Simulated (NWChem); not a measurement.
# CH2Cl2 (SMILES ClCCl) at M06-2X/aug-cc-pVDZ

What is the vertical ionisation energy of CH2Cl2 at M06-2X/aug-cc-pVDZ? 

Program for the calculation: NWChem 7.3.0.

**Experimental background.**

From NIST CCCBDB, for the gas: dipole moment 1.6 D.

How close the calculation comes is told below.

## (1) Starting point

CH2Cl2: 5 atoms, total charge 0, spin state singlet. SMILES: `ClCCl`. The coordinates come from a PBE0-D4/def2-TZVP relaxation.

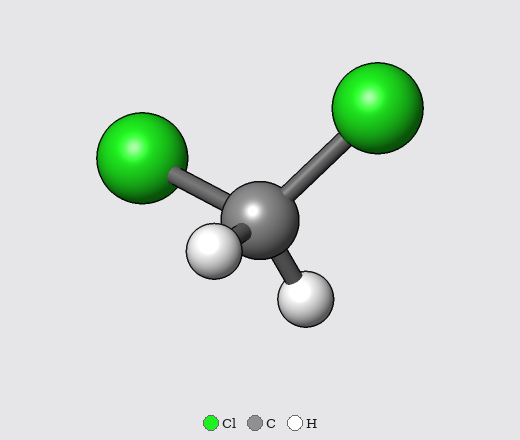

Viewed from a chosen angle; chlorine green, carbon grey, hydrogen white.

## (2) Energy and forces at M06-2X/aug-cc-pVDZ

test.xyz

```xyz
5

Cl     1.630750    -0.338670     0.265360
C     -0.101090    -0.082670     0.062890
Cl    -0.474220     1.284450    -0.984760
H     -0.525010    -0.976700    -0.384090
H     -0.530410     0.113600     1.040610
```

run.py

```python
from ase.io import read
from ase.calculators.nwchem import NWChem

molecule = read('test.xyz')

calc = NWChem(
    label='test',
    theory='dft',
    memory='2200 mb',
    basis='aug-cc-pVDZ',
    basispar='spherical bse',
    dft={'xc': 'm06-2x', 'mult': '1', 'grid': 'fine', 'convergence': 'energy 1e-08', 'iterations': '100', 'mulliken': None},
)
molecule.calc = calc

forces = molecule.get_forces()
print("Total energy (eV):", round(molecule.get_potential_energy(), 6))
print("forces (eV/A):")
for s, f in zip(molecule.symbols, forces):
    print(f"{s:2s} {f[0]:10.5f} {f[1]:10.5f} {f[2]:10.5f}")
print("dipole (e A):", molecule.get_dipole_moment().round(4))
```

Run with:

```sh
$ export ASE_NWCHEM_COMMAND="nwchem PREFIX.nwi > PREFIX.nwo"
$ python run.py
```

The program printed:

```text
Total energy (eV): -26113.724504
forces (eV/A):
Cl    0.34802   -0.02545    0.02083
C    -0.21114   -0.17278    0.13113
Cl   -0.04227    0.27547   -0.21098
H    -0.04685   -0.13231   -0.09297
H    -0.04782    0.05502    0.15200
dipole (e A): [-0.2471 -0.2021  0.1537]
```

The calculator wrote test.nwi:

```
title "test"

permanent_dir test

scratch_dir test

start test

geometry units angstrom nocenter noautosym noautoz
  Cl 1.6307499999999999e+00 -3.3867000000000003e-01 2.6535999999999998e-01
  C  -1.0109000000000000e-01 -8.2669999999999993e-02 6.2890000000000001e-02
  Cl -4.7421999999999997e-01 1.2844500000000001e+00 -9.8475999999999997e-01
  H  -5.2500999999999998e-01 -9.7670000000000001e-01 -3.8408999999999999e-01
  H  -5.3041000000000005e-01 1.1360000000000001e-01 1.0406100000000000e+00
end

memory 2200 mb

basis spherical bse noprint
   * library aug-cc-pVDZ
end

dft
  xc m06-2x
  mult 1
  grid fine
  convergence energy 1e-08
  iterations 100
  mulliken
end

task dft gradient
```

test.nwo:

```text
Northwest Computational Chemistry Package (NWChem) 7.3.0
             --------------------------------------------------------

           Job information
           ---------------

    nwchem branch   = 7.3.0
    use scalapack   = T
    input           = test.nwi
    prefix          = test.
    data base       = test/test.db
    status          = startup
    nproc           =        1

           Memory information
           ------------------

    heap     =     72089596 doubles =      550.0 Mbytes
    stack    =     72089601 doubles =      550.0 Mbytes
    global   =    144179200 doubles =     1100.0 Mbytes (distinct from heap & stack)
    total    =    288358397 doubles =     2200.0 Mbytes
    verify   = yes
    hardfail = no

           Directory information
           ---------------------

  0 permanent = test
  0 scratch   = test

                                NWChem Input Module
                                -------------------

                                       test
                                       ----

 Scaling coordinates for geometry "geometry" by  1.889725989
 (inverse scale =  0.529177249)

                             Geometry "geometry" -> ""
                             -------------------------

 Output coordinates in angstroms (scale by  1.889725989 to convert to a.u.)

[... 17 lines left out ...]
            Nuclear Dipole moment (a.u.)
[... 60 lines left out ...]
  convergence criterion.
[... 16 lines left out ...]
          Convergence on density requested:  1.00D-05
[... 21 lines left out ...]
          Spatial weights used:  Erf1
[... 3 lines left out ...]
          Convergence aids based upon iterative change in
[... 68 lines left out ...]
         Total DFT energy =     -959.661682813025
[... 1 line left out ...]
           Coulomb energy =      559.538813876998
[... 1 line left out ...]
 Nuclear repulsion energy =      134.840221609248
[... 737 lines left out ...]
          Convergence on energy requested:  1.00D-08
[... 1 line left out ...]
          Convergence on gradient requested:  5.00D-04
[... 22 lines left out ...]
          Convergence Information
[... 2 lines left out ...]
          total energy or number of iterations.
[... 6 lines left out ...]
                  --------------- ------------------- ---------------
          dE  on:    start            ASAP                start
          dE off:    2 iters        100 iters           100 iters

      Screening Tolerance Information
      -------------------------------
          Density screening/tol_rho:  1.00D-11
          AO Gaussian exp screening on grid/accAOfunc:  18
          CD Gaussian exp screening on grid/accCDfunc:  20
          XC Gaussian exp screening on grid/accXCfunc:  20
          Schwarz screening/accCoul:  1.00D-09

                            NWChem DFT Gradient Module
                            --------------------------

                                       test

  charge          =   0.00
  wavefunction    = closed shell

                         DFT ENERGY GRADIENTS

    atom               coordinates                        gradient
                 x          y          z           x          y          z
   1 Cl      3.081671  -0.639994   0.501458   -0.006768   0.000495  -0.000405
   2 C      -0.191032  -0.156224   0.118845    0.004106   0.003360  -0.002550
   3 Cl     -0.896146   2.427259  -1.860927    0.000822  -0.005357   0.004103
   4 H      -0.992125  -1.845695  -0.725825    0.000911   0.002573   0.001808
   5 H      -1.002330   0.214673   1.966468    0.000930  -0.001070  -0.002956

                 ----------------------------------------
                 |  Time  |  1-e(secs)   |  2-e(secs)   |
                 ----------------------------------------
                 |  CPU   |       0.01   |      12.69   |
                 ----------------------------------------
                 |  WALL  |       0.01   |      12.69   |
                 ----------------------------------------

 Task  times  cpu:       50.2s     wall:       50.2s
 Total times  cpu:       50.2s     wall:       50.2s
```

Wall time 51 s (1 thread of Intel Xeon at 2.60GHz (Ice Lake), shared host); peak memory 0.12 GiB.

## (3) The doublet cation: a single-point energy at UM06-2X/aug-cc-pVDZ

work.nw

```
start work
title "CH2Cl2"
memory 2200 mb
charge 1
geometry units angstrom noautosym nocenter noautoz
 Cl       1.630750      -0.338670       0.265360
 C       -0.101090      -0.082670       0.062890
 Cl      -0.474220       1.284450      -0.984760
 H       -0.525010      -0.976700      -0.384090
 H       -0.530410       0.113600       1.040610
end
basis spherical bse
 * library aug-cc-pVDZ
end
dft
 xc m06-2x
 mult 2
 grid fine
 convergence energy 1e-08
 maxiter 100
 mulliken
 print low
end
task dft energy
```

Run with:

```sh
$ nwchem work.nw > work.out
```

The program printed:

```text
[...]
 d= 0,ls=0.0,diis     1   -959.0713283288 -1.09D+03  8.78D-03  3.34D-01     6.7
[...]
 d= 0,ls=0.0,diis    11   -959.2415061152 -2.42D-09  4.05D-07  1.44D-09    57.6
[...]
         Total DFT energy =     -959.241506115173
      One electron energy =    -1579.892636373395
           Coulomb energy =      548.049782575367
    Exchange-Corr. energy =      -62.238873926392
 Nuclear repulsion energy =      134.840221609248
[...]
      Total Density - Mulliken Population Analysis
     ---------------------------------------------
    Atom       Charge   Shell Charges
 -----------   ------   -------------------------------------------------------
    1 Cl  17    16.54   2.00  2.04  0.99  0.93 -0.01  6.00  2.99  1.56 -0.01  0.04  0.01
    2 C    6     6.20   2.01  0.69  0.52  0.07  1.98  0.78  0.01  0.08  0.06
    3 Cl  17    16.54   2.00  2.04  0.99  0.93 -0.01  6.00  2.99  1.56 -0.01  0.04  0.01
    4 H    1     0.86   0.71  0.17  0.00  0.03 -0.05
    5 H    1     0.86   0.71  0.17  0.00  0.03 -0.05
[...]
      <S2> =      0.7537 (Exact =     0.7500)
[...]
```

It took 58 s on 1 thread of Intel Xeon at 2.60GHz (Ice Lake), shared host; peak memory 0.11 GiB.

## (4) Outcome

Level: M06-2X/aug-cc-pVDZ.

| quantity | value |
| --- | --- |
| singlet CH2Cl2: total energy | -959.66168 Eh |
| singlet CH2Cl2: dipole moment | 1.70 D |
| singlet CH2Cl2: HOMO energy | -10.07 eV |
| singlet CH2Cl2: LUMO energy | -0.20 eV |
| singlet CH2Cl2: HOMO–LUMO gap | 9.87 eV |
| singlet CH2Cl2: largest force on an atom | 0.350 eV/Å |
| doublet cation: total energy | -959.24151 Eh |
| doublet cation: ⟨S²⟩ | 0.754 |
| vertical ionisation energy (to the doublet cation) | 11.434 eV |

In words: Removing an electron at fixed nuclei costs 11.43 eV (264 kcal/mol). The largest force (singlet CH2Cl2) is 0.35 eV/Å: the shape isn't a stationary point for this species at this level. The negative HOMO energy of the first species, 10.07 eV, lies 1.36 eV below that difference. At M06-2X/aug-cc-pVDZ: Experiment gives 1.60 D for the dipole moment (NIST CCCBDB), so the computed value is 0.10 D (6 %) too high.
